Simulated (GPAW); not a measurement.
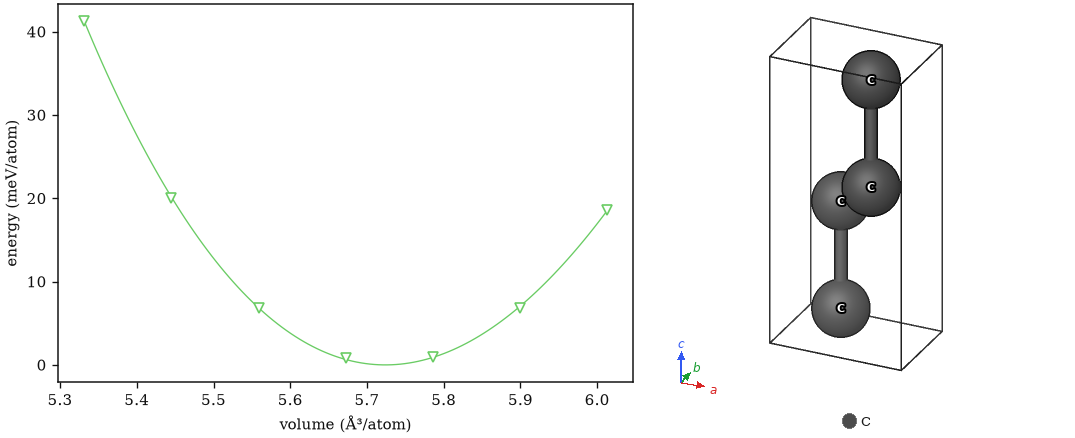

Caption: Energy against volume for C, space group P6_3/mmc (No. 194). The conventional cell is drawn beside the plot.

A third-order Birch–Murnaghan fit gives V0 = 5.72 Å³/atom, B0 = 440 GPa and B′ = 3.7. The energy is 41.23 meV/atom at volume 5.3318 Å³/atom and 18.56 meV/atom at 6.0124 Å³/atom; the lowest computed point is at volume 5.6721 Å³/atom (0.83 meV/atom).

Calculation (GPAW 26.7.0): PAW DFT in plane waves, on a grid or in atomic orbitals, no spin polarisation; energies at scaled volumes of the given cell, shape and fractions fixed, counted from the fit's minimum, third-order Birch-Murnaghan fit. Level: PBE.

- k mesh: 9×9×5
- occupations: Fermi–Dirac
- smearing width: 0.05 eV
- potentials: GPAW PAW data sets (gpaw data 1.2.1)
- program settings: basis lcao:dzp

Cell as given: a = 2.522 Å, b = 2.522 Å, c = 4.119 Å, α = 90.00°, β = 90.00°, γ = 120.00°; 4 atoms.

Limits of the calculation: grid eggbox errors; shape and atomic fractions are frozen while scaling, which makes layered, chain and framework solids too stiff.

Cost: the PBE equation of state behind this (4 atoms in its input) took 9.3 min of wall time on one thread of Arm Neoverse V1. The host was shared with other jobs, which can slow a run.
